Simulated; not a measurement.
**Single-point calculation, with input and output: YbMn2Sb2**

YbMn2Sb2 (P-3m1, 5 atoms in the cell), computed with DFT PBE, scalar-relativistic, plane waves, PAW, spin-polarised.

The structure derives from an entry of the Crystallography Open Database. It belongs to a series of runs on one base structure; here: antiferromagnetic in the cell, signs +-. Figures and captions count atoms from 1; the log counts them from 0 in places.

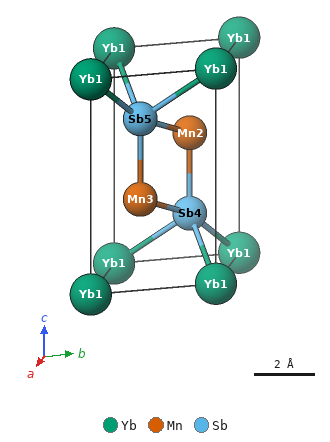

Figure 1. The structure as given in the input (ball-and-stick view of the cell of the calculation, seen slightly off an axis; atoms are numbered from 1 in the order of the input). An atom can appear more than once, as a periodic image.

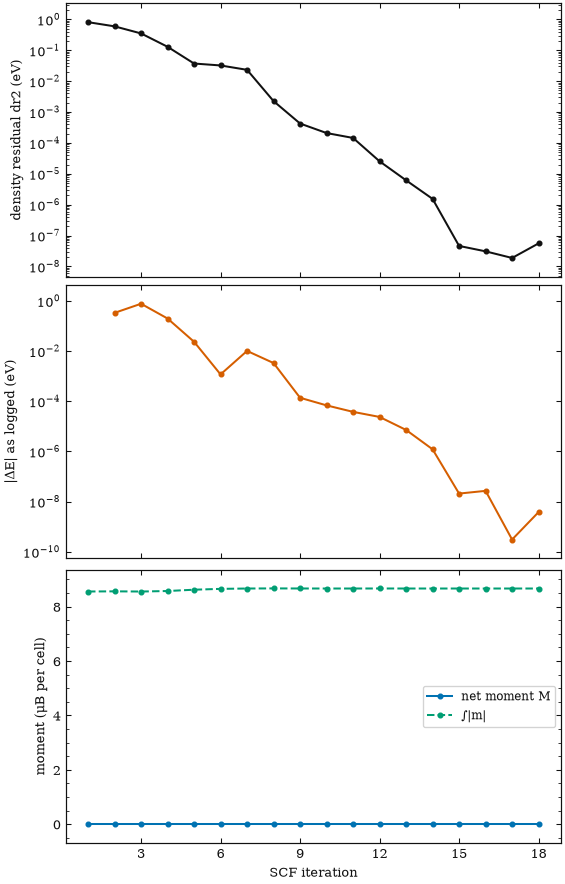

Figure 2. Convergence of the self-consistent field: density residual dr2, size of the energy change and magnetic moment against the SCF iteration. The residual comes down, with one marked jump up, by a factor of about 3, at step 18. The net moment stays at 0.0 μB per cell.

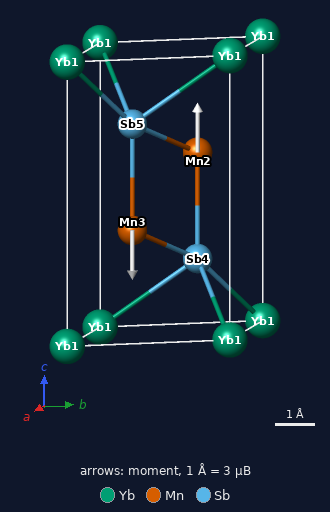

Figure 3. Magnetic moments of the sites as white arrows (ball-and-stick view of the cell of the calculation, seen slightly off an axis; atoms are numbered from 1 in the order of the input); small moments hardly show. The run is collinear, so the axis drawn is arbitrary. Site moments: Mn2 (3.89 μB); Mn3 (−3.89 μB). They are counted near the atoms and needn't add up to the moment of the cell.

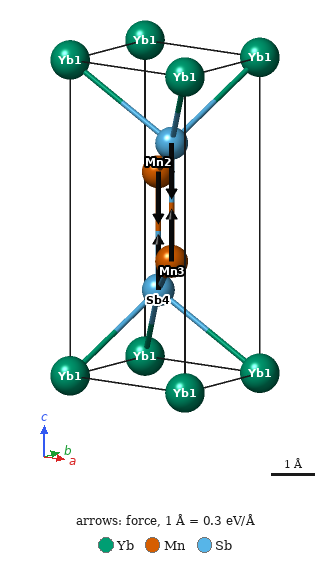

Figure 4. Forces on the atoms as black arrows (ball-and-stick view of the cell of the calculation, seen slightly off an axis; atoms are numbered from 1 in the order of the input). The largest act on Sb4, Sb5 (0.40 eV/Å); Mn2, Mn3 (0.37 eV/Å). The geometry is not a stationary point of this energy.

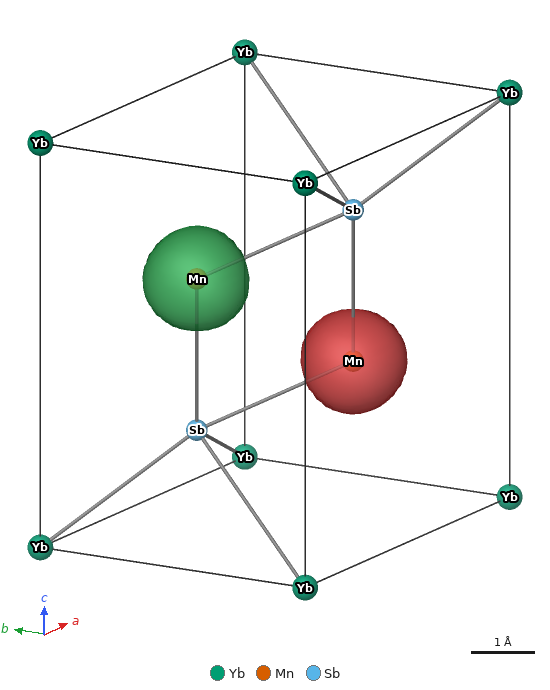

Figure 5. Isosurfaces of the spin density at +0.3 (green) and −0.3 e/Å³ (red), seen at an oblique angle. Sticks mark near contacts. The outline is the cell set on symmetry axes of the magnetic structure. The cell of the calculation (5 atoms) carries 0.0 μB net. Core electrons are frozen (PAW), so the fields are smoothed inside the atomic spheres.

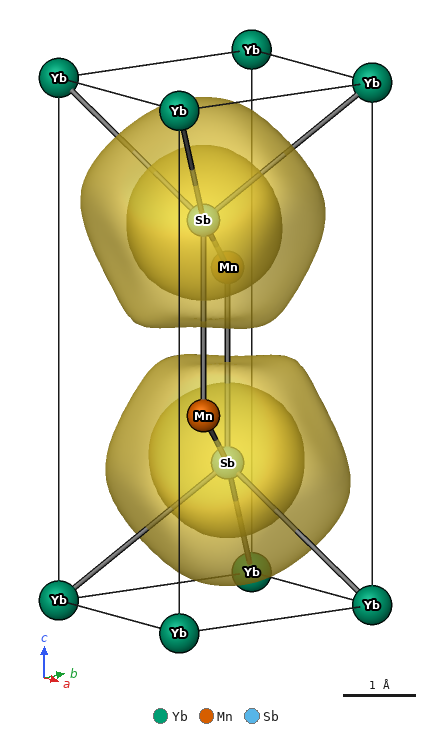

Figure 6. Isosurface of the electron localisation function at 0.45 (yellow), seen slightly off an axis. Only the valence region is drawn (cores and ρ < 0.01 e/Å³ removed). Sticks mark near contacts. The outline is the cell set on symmetry axes of the magnetic structure. Values along the shortest contacts: Mn–Sb (2.74 Å): the ELF is about 0.55 at the midpoint (no shared electron pair). Yb–Sb (3.16 Å): the ELF peaks at about 0.60 in the valence shell of Sb, 1.3 Å from its nucleus, and drops to about 0.10 between the two atoms, which marks a largely ionic contact.

The input and output of the run follow.

**The input**
```yaml
crystal:
  lattice:
    - [4.4477572811, 0.0, 0.0]
    - [-2.2238786405, 3.8518707953, 0.0]
    - [0.0, 0.0, 7.3997608873]
  atoms:
    - { symbol: Yb, position: [0.0, 0.0, 0.0] }
    - { symbol: Mn, position: [0.3333333333, 0.6666666667, 0.6223933314], spin: 3.5 }
    - { symbol: Mn, position: [0.6666666667, 0.3333333333, 0.3776066686], spin: -3.5 }
    - { symbol: Sb, position: [0.3333333333, 0.6666666667, 0.2483213958] }
    - { symbol: Sb, position: [0.6666666667, 0.3333333333, 0.7516786042] }
basis:
  ecutwfc: 420
  ecutrho_ratio: 4
kpoints:
  mp_grid: { grid: [8, 8, 4] }
hamiltonian:
  xc: pbe
scf:
  occupations: { method: gaussian, width: 0.05 }
output:
  forces: true
  stress: true
  eigenvalues: true
  populations: true
  write_density: true
  write_potential: true
  elf: true
  volumetric_format: npy
magnetization:
  spin_polarized: true
```

Command:
```bash
dft run input.yaml --threads 4 --pin off --max-ram 7168MiB --backend cpu --events-out ev --progress --plain --runs-dir out
```

**The program's output**
```
Yb: projections on atomic orbitals take those of the free atom [Kr 4d10] 4f14 5s2 5p6 5d0 6s2, of charge +0.00 (hamiltonian.pseudopotentials.projection_atoms); the dataset's partial waves leave at most 1.5e-4 of an orbital's norm unspanned inside its sphere
Engine: dft, aarch64-unknown-linux-gnu
Pseudopotentials: kind: paw
Pseudopotential: Yb, paw, valence charge 24, recommended cutoff 420 eV (normal), Yb.paw
Pseudopotential: Mn, paw, valence charge 15, recommended cutoff 420 eV (normal), Mn.paw
Pseudopotential: Sb, paw, valence charge 15, recommended cutoff 420 eV (normal), Sb.paw
Functional definition: PBE
  parameter kappa = 0.804
  parameter beta = 0.06672455060314922
  exchange = pbe_x(kappa = kappa, mu = beta*pi^2/3)
  correlation = pbe_c(beta = beta)
Crystal: 5 atoms, lattice volume = 126.774 Å³
Basis set: ecut = 420 eV, 2515 PW (Γ), exchange–correlation on 60×60×100 points (8 copies of the dense FFT grid, shifted against one another)
Bands: 55, of which v1, the nominal top of the filled ones, is band 42 counted from 1 (41 counted from 0)
Symmetry: 6 space group operations
Space group: P3m1 (ITA 156), of the structure as read, at distance tolerance 5.0e-5 Å
Magnetic group: BNS 164.87 (UNI 1317), of the structure as read, at distance tolerance 5.0e-5 Å
k-points: 35 of 256 (time reversal used)
Non-local potential: Yb, projectors of the file, l = 0: 3, l = 1: 2, l = 2: 2, l = 3: 3
Non-local potential: Mn, projectors of the file, l = 0: 3, l = 1: 2, l = 2: 3, l = 3: 1
Non-local potential: Sb, projectors of the file, l = 0: 2, l = 1: 2, l = 2: 2, l = 3: 2
PAW form: soft (Blöchl's): semilocal exchange-correlation on the pseudo side does not see the compensation charge
PAW one-centre angular grid: Yb, 590 points (default); XC on 64 Gauss nodes
PAW one-centre angular grid: Mn, 590 points (default); XC on 64 Gauss nodes
PAW one-centre angular grid: Sb, 590 points (default); XC on 64 Gauss nodes
Initial density: superposition of atomic densities (chi_scale 0.1, normalization cell)
Starting moments: Σ|m| = 7 μB on 2 of 5 sites
Starting magnetic order: antiferromagnet; an inversion exchanges its spin sublattices: spin-degenerate at every k-point
Initial wavefunctions: pseudopotential atomic-orbital guess
Functional: x = pbe(κ = 0.804, μ = 0.2195149727645171), c = pbe(β = 0.06672455060314922)
iter 1 solved again at ethr=9.70e-4 eV; its pass at ethr=3.10e-3 eV (dr2=8.15e-1 eV) is discarded
SCF iter   1: F=—  HF=-34562.050047 eV  |F-HF|=—  |Δ(HF+E_count)|=         —  Δρ=3.46e-2 (↑3.46e-2 ↓3.46e-2)  dr2=8.15e-1  dr2_m=1.25e0  M=0.000 μB ∫|m|=8.558 μB  β_m=0.30  ethr=9.70e-4  ⟨swp⟩=2.0  Hψ=21292  notcnv=0
Mixer restart at iter 1: flushing history
preconditioner: auto → Kerker (q_TF=auto, 2.547 Å⁻¹)  [metal: Δε(μ)=0.023 eV  Ē_g=5.345 eV  σ=0.050 eV  W_gap=0.24  n_scr=36 (ndim 8)  ℏωp=20.9 eV  f_vac=0.008  D(μ)=2.22/eV (n_scr^D=10)]
spin=Collinear: Kerker preconditioning applied to the charge; magnetization (m = ρ↑ − ρ↓) channel mixes plain (no charge-response kernel on spin).
SCF iter   2: F=—  HF=-34562.381594 eV  |F-HF|=—  |Δ(HF+E_count)|=   3.32e-1  Δρ=2.43e-2 (↑2.43e-2 ↓2.43e-2)  dr2=5.97e-1  dr2_m=5.91e-1  M=-0.000 μB ∫|m|=8.564 μB  β_m=0.64  ethr=9.70e-4  ⟨swp⟩=3.0  Hψ=5563  notcnv=0
SCF iter   3: F=—  HF=-34563.148406 eV  |F-HF|=—  |Δ(HF+E_count)|=   7.67e-1  Δρ=7.13e-3 (↑7.12e-3 ↓7.13e-3)  dr2=3.52e-1  dr2_m=4.91e-3  M=0.000 μB ∫|m|=8.557 μB  β_m=0.49  ethr=7.11e-4  ⟨swp⟩=4.1  Hψ=8364  notcnv=0  defer=494
SCF iter   4: F=—  HF=-34562.950067 eV  |F-HF|=—  |Δ(HF+E_count)|=   1.98e-1  Δρ=4.08e-3 (↑4.08e-3 ↓4.08e-3)  dr2=1.30e-1  dr2_m=3.72e-3  M=0.000 μB ∫|m|=8.576 μB  β_m=0.75  ethr=4.18e-4  ⟨swp⟩=3.0  Hψ=7746  notcnv=0  defer=494
SCF iter   5: F=—  HF=-34562.973469 eV  |F-HF|=—  |Δ(HF+E_count)|=   2.34e-2  Δρ=3.11e-3 (↑3.10e-3 ↓3.11e-3)  dr2=3.73e-2  dr2_m=4.49e-3  M=0.000 μB ∫|m|=8.624 μB  β_m=0.72  ethr=1.54e-4  ⟨swp⟩=3.0  Hψ=6603  notcnv=0  defer=494
SCF iter   6: F=—  HF=-34562.974634 eV  |F-HF|=—  |Δ(HF+E_count)|=   1.17e-3  Δρ=2.15e-3 (↑2.15e-3 ↓2.13e-3)  dr2=3.23e-2  dr2_m=2.55e-4  M=0.000 μB ∫|m|=8.655 μB  β_m=0.75  ethr=4.44e-5  ⟨swp⟩=3.1  Hψ=6956  notcnv=0  defer=494
SCF iter   7: F=—  HF=-34562.984746 eV  |F-HF|=—  |Δ(HF+E_count)|=   1.01e-2  Δρ=1.75e-3 (↑1.75e-3 ↓1.75e-3)  dr2=2.33e-2  dr2_m=1.22e-4  M=0.000 μB ∫|m|=8.668 μB  β_m=0.87  ethr=3.85e-5  ⟨swp⟩=2.0  Hψ=4369  notcnv=0  defer=494
SCF iter   8: F=—  HF=-34562.988062 eV  |F-HF|=—  |Δ(HF+E_count)|=   3.32e-3  Δρ=6.97e-4 (↑6.97e-4 ↓6.97e-4)  dr2=2.26e-3  dr2_m=1.48e-4  M=0.000 μB ∫|m|=8.672 μB  β_m=0.94  ethr=2.78e-5  ⟨swp⟩=2.5  Hψ=7845  notcnv=0  defer=494
SCF iter   9: F=—  HF=-34562.987925 eV  |F-HF|=—  |Δ(HF+E_count)|=   1.37e-4  Δρ=2.73e-4 (↑2.52e-4 ↓2.73e-4)  dr2=4.25e-4  dr2_m=1.63e-5  M=-0.000 μB ∫|m|=8.669 μB  β_m=0.97  ethr=2.70e-6  ⟨swp⟩=2.0  Hψ=6702  notcnv=0  defer=494
SCF iter  10: F=—  HF=-34562.987993 eV  |F-HF|=—  |Δ(HF+E_count)|=   6.82e-5  Δρ=2.51e-4 (↑2.51e-4 ↓1.81e-4)  dr2=2.09e-4  dr2_m=7.96e-6  M=0.000 μB ∫|m|=8.668 μB  β_m=0.90  ethr=5.06e-7  ⟨swp⟩=2.0  Hψ=6311  notcnv=0  defer=494
SCF iter  11: F=—  HF=-34562.988030 eV  |F-HF|=—  |Δ(HF+E_count)|=   3.76e-5  Δρ=1.80e-4 (↑1.58e-4 ↓1.80e-4)  dr2=1.45e-4  dr2_m=3.22e-6  M=-0.000 μB ∫|m|=8.668 μB  β_m=0.81  ethr=2.49e-7  ⟨swp⟩=2.0  Hψ=6545  notcnv=0  defer=494
SCF iter  12: F=—  HF=-34562.988054 eV  |F-HF|=—  |Δ(HF+E_count)|=   2.36e-5  Δρ=6.58e-5 (↑6.47e-5 ↓6.58e-5)  dr2=2.54e-5  dr2_m=5.54e-7  M=0.000 μB ∫|m|=8.669 μB  β_m=0.90  ethr=1.72e-7  ⟨swp⟩=2.0  Hψ=6656  notcnv=0  defer=494
SCF iter  13: F=—  HF=-34562.988061 eV  |F-HF|=—  |Δ(HF+E_count)|=   7.16e-6  Δρ=2.88e-5 (↑2.88e-5 ↓2.79e-5)  dr2=6.16e-6  dr2_m=1.01e-7  M=-0.000 μB ∫|m|=8.668 μB  β_m=0.95  ethr=3.03e-8  ⟨swp⟩=2.0  Hψ=6736  notcnv=0  defer=494
SCF iter  14: F=—  HF=-34562.988062 eV  |F-HF|=—  |Δ(HF+E_count)|=   1.21e-6  Δρ=1.29e-5 (↑1.17e-5 ↓1.29e-5)  dr2=1.54e-6  dr2_m=1.48e-8  M=0.000 μB ∫|m|=8.668 μB  β_m=0.98  ethr=7.33e-9  ⟨swp⟩=2.0  Hψ=5982  notcnv=0  defer=494
SCF iter  15: F=—  HF=-34562.988062 eV  |F-HF|=—  |Δ(HF+E_count)|=   2.08e-8  Δρ=3.33e-6 (↑2.55e-6 ↓3.33e-6)  dr2=4.61e-8  dr2_m=4.86e-9  M=0.000 μB ∫|m|=8.668 μB  β_m=0.99  ethr=1.83e-9  ⟨swp⟩=2.0  Hψ=5287  notcnv=0  defer=494
SCF iter  16: F=—  HF=-34562.988062 eV  |F-HF|=—  |Δ(HF+E_count)|=   2.67e-8  Δρ=2.57e-6 (↑2.29e-6 ↓2.57e-6)  dr2=3.08e-8  dr2_m=1.66e-10  M=-0.000 μB ∫|m|=8.668 μB  β_m=0.90  ethr=5.49e-11  ⟨swp⟩=2.0  Hψ=6421  notcnv=0  defer=494
SCF iter  17: F=—  HF=-34562.988062 eV  |F-HF|=—  |Δ(HF+E_count)|=  3.06e-10  Δρ=1.73e-6 (↑1.73e-6 ↓1.68e-6)  dr2=1.88e-8  dr2_m=5.78e-11  M=-0.000 μB ∫|m|=8.668 μB  β_m=0.79  ethr=3.67e-11  ⟨swp⟩=2.4  Hψ=6746  notcnv=0  defer=494
SCF iter  18: F=-34562.988062 eV  HF=-34562.988062 eV  |F-HF|=6.19e-8  |Δ(HF+E_count)|=   3.81e-9  Δρ=3.05e-6 (↑2.73e-6 ↓3.05e-6)  dr2=5.58e-8  dr2_m=9.67e-10  M=0.000 μB ∫|m|=8.668 μB  ethr=2.23e-11  ⟨swp⟩=14.8  Hψ=30716  notcnv=0
SCF 1 converged in 18 iterations: F = -34562.988062 eV  dr2 = 5.58e-8
  greatest PAW one-centre occupation: 1.002 electrons in one spin orbital (limit 2), on the Mn atom at site 1 (counted from 0), in its partial waves of l = 1
SCF converged after 18 iterations
Magnetization: 0.0000 μB (42.0000 up, 42.0000 down)
Absolute magnetization: 8.6837 μB (∫|ρ↑−ρ↓|, with the PAW one-centre terms)
Spin contamination: 4.3990 ħ² per cell (⟨S²⟩ above its minimum at these occupations)
Per-site moments (μB) at R_I (Å): [(-4.832485427619568e-7, 1.3025243536778117), (3.887758002761214, 1.130386871991738), (-3.8877561760055808, 1.1303868719917378), (6.611245974734285e-5, 1.1303868719917378), (-6.656297544458352e-5, 1.130386871991738)]
Free energy (F): -34562.988062 eV
Harris-Foulkes:  -34562.988062 eV  (|F-HF|=6.19e-8)
Internal energy: -34562.986128 eV  (E = F + TS)
E sigma→0 (E₀):  -34562.987095 eV
Entropy (-TS):   -0.001934 eV (-0.387 meV/atom)
Fermi energy:    11.094349 eV
--- Per-component energies (eV) ---
  E_band       = -889.313736
  E_kinetic    = 1371.901701
  E_local      = -14043.983862  (includes V_loc(G=0)·N_el)
  E_nonlocal   = 1776.656685
  E_hartree    = 6090.382405
  E_xc         = -663.791778
  E_vxc        = -681.985669  (∫ρ·V_xc dr)
  E_paw        = -19119.257331  (= ΣΔE_a)
  E_vpaw       = -1492.661417  (= ΣTr[D̂ρ^β])
  E_aug_tail   = -0.000019  (compensation charges beyond the density's cutoff)
  E_ewald      = -9974.893929
  E_smearing   = -0.001934  (= −TS)
  E_closure    = -0.000000  (closes the sum)
  Σ components = -34562.988062   (vs F -34562.988062, Δ=0.00e0)
--- Forces (eV/Å), atoms counted from 1 ---
  atom   1  Yb     0.00000000     0.00000000     0.00000151
  atom   2  Mn    -0.00000000     0.00000000    -0.37132798
  atom   3  Mn     0.00000000    -0.00000000     0.37132843
  atom   4  Sb     0.00000000     0.00000000     0.39580889
  atom   5  Sb    -0.00000000    -0.00000000    -0.39581030
  max |Σ_I F_I| component: 5.58e-7 eV/Å
--- Stress (GPa, compression-positive) ---
       -0.011033       0.000000      -0.000000
        0.000000      -0.011033      -0.000000
       -0.000000      -0.000000      -3.037484
  P = ⅓ Tr σ = -1.0198 GPa (-10.198 kbar)
--- Band table (eV; the first three rows and the last of 70) ---
  k-point 0 ↑: bands = ["-70.5349", "-66.3917", "-40.4458", "-39.3324", "-39.3324", "-39.1910", "-35.2283", "-35.2127", "-35.2127", "-17.4870", "-17.4870", "-17.4840", "-17.4840", "-17.4744", "-17.4636", "-17.4548", "-17.4548", "-17.4519", "-17.4519", "-12.8673", "-12.8149", "-12.8149", "0.4736", "1.6382", "6.1091", "7.4132", "7.4132", "7.8369", "8.0383", "8.0383", "9.2409", "9.2409", "10.3404", "10.6380", "10.6380", "10.7559", "10.7667", "10.7667", "10.8237", "10.9127", "11.2634", "11.2634", "11.6920", "11.6920", "12.6168", "12.9148", "13.4054", "13.4054", "13.4058", "13.7404", "13.7404", "14.3609", "15.1003", "15.1003", "16.2156"]
  k-point 1 ↑: bands = ["-70.5349", "-66.3917", "-40.4458", "-39.3324", "-39.3324", "-39.1910", "-35.2283", "-35.2127", "-35.2127", "-17.4872", "-17.4872", "-17.4838", "-17.4838", "-17.4744", "-17.4636", "-17.4547", "-17.4547", "-17.4520", "-17.4520", "-12.8674", "-12.8149", "-12.8149", "0.6055", "1.4169", "6.4253", "7.4045", "7.4045", "7.8392", "8.0306", "8.0306", "9.3125", "9.3125", "9.8847", "10.6394", "10.6394", "10.7596", "10.7667", "10.7667", "10.8237", "10.8457", "11.1146", "11.1146", "11.7686", "11.7686", "12.1274", "13.1796", "13.1796", "13.3998", "13.8633", "13.8892", "13.8892", "14.6554", "15.3299", "15.3299", "16.4004"]
  k-point 2 ↑: bands = ["-70.5349", "-66.3917", "-40.4458", "-39.3324", "-39.3324", "-39.1910", "-35.2283", "-35.2127", "-35.2127", "-17.4874", "-17.4874", "-17.4836", "-17.4836", "-17.4744", "-17.4636", "-17.4547", "-17.4547", "-17.4520", "-17.4520", "-12.8674", "-12.8149", "-12.8149", "0.9128", "1.0272", "6.8086", "7.3958", "7.3958", "7.8319", "8.0236", "8.0236", "9.3671", "9.3900", "9.3900", "10.6421", "10.6421", "10.7657", "10.7687", "10.7687", "10.8207", "10.8237", "10.9720", "10.9720", "11.8485", "11.8485", "12.0465", "12.9843", "12.9843", "13.4857", "13.8648", "13.9989", "13.9989", "15.6622", "15.6783", "15.6783", "16.4263"]
  k-point 34 ↓: bands = ["-70.5349", "-66.3917", "-40.4450", "-39.3327", "-39.3326", "-39.1910", "-35.2282", "-35.2130", "-35.2129", "-17.4872", "-17.4859", "-17.4846", "-17.4833", "-17.4725", "-17.4618", "-17.4547", "-17.4540", "-17.4517", "-17.4508", "-12.8583", "-12.8500", "-12.8432", "1.7551", "1.8764", "6.4628", "6.7462", "7.2172", "7.7793", "7.9547", "8.1002", "8.2717", "8.4896", "8.7279", "9.4309", "9.6377", "10.7498", "10.7558", "10.7716", "10.7731", "10.7834", "10.7996", "10.8154", "11.4427", "11.4930", "11.8943", "12.0764", "12.3723", "13.7422", "14.2093", "14.5633", "15.1845", "15.5871", "15.9205", "16.6271", "16.8727"]
--- Löwdin populations: 5 sites ---
  site symbol       q [e]    m [muB]
     0     Yb     24.2189    -0.0000
     1     Mn     14.1883     4.1236
     2     Mn     14.1883    -4.1236
     3     Sb     15.5219    -0.0348
     4     Sb     15.5219     0.0348
  spilling = 0.004293 (of n_electrons = 84.000000)
```

**File populations.tsv**
```
# site	symbol	l	j	q_up	q_dn
# orbitals = lowdin
# n_electrons = 84.000000
# spilling = 0.004293
# projection_atom_Yb: [Kr 4d10] 4f14 5s2 5p6 5d0 6s2
0	Yb	0_5S	-	0.990664	0.990664
0	Yb	0_6S	-	0.228715	0.228715
0	Yb	1_5P	-	2.994918	2.994918
0	Yb	2_5D	-	0.987987	0.987987
0	Yb	3_4F	-	6.907189	6.907189
1	Mn	0_3S	-	0.999157	0.999316
1	Mn	0_4S	-	0.325546	0.245212
1	Mn	1_3P	-	2.998708	2.997892
1	Mn	2_3D	-	4.832565	0.789922
2	Mn	0_3S	-	0.999316	0.999157
2	Mn	0_4S	-	0.245212	0.325546
2	Mn	1_3P	-	2.997892	2.998708
2	Mn	2_3D	-	0.789927	4.832566
3	Sb	0_5S	-	0.759093	0.766456
3	Sb	1_5P	-	1.988375	2.014998
3	Sb	2_4D	-	4.996060	4.996904
4	Sb	0_5S	-	0.766456	0.759093
4	Sb	1_5P	-	2.014997	1.988376
4	Sb	2_4D	-	4.996904	4.996060
```

**Results in brief**

- outcome: converged
- space group (tolerance 0.01 Å): P-3m1 (164)
- electrons treated: 84
- free energy: −34562.9881 eV
- Fermi energy: 11.094 eV
- gap on the k-point mesh: none (metallic)
- net moment of the cell: 0.00 μB
- integrated absolute moment: 8.68 μB
- pressure: −1.02 GPa
- largest force (length of the vector): 0.396 eV/Å
- hardware: 4 threads of Arm Neoverse V1, 24 GiB of memory available, shared host
- wall time: 36 s (CPU time 2.4 min)
- peak memory: 0.75 GiB
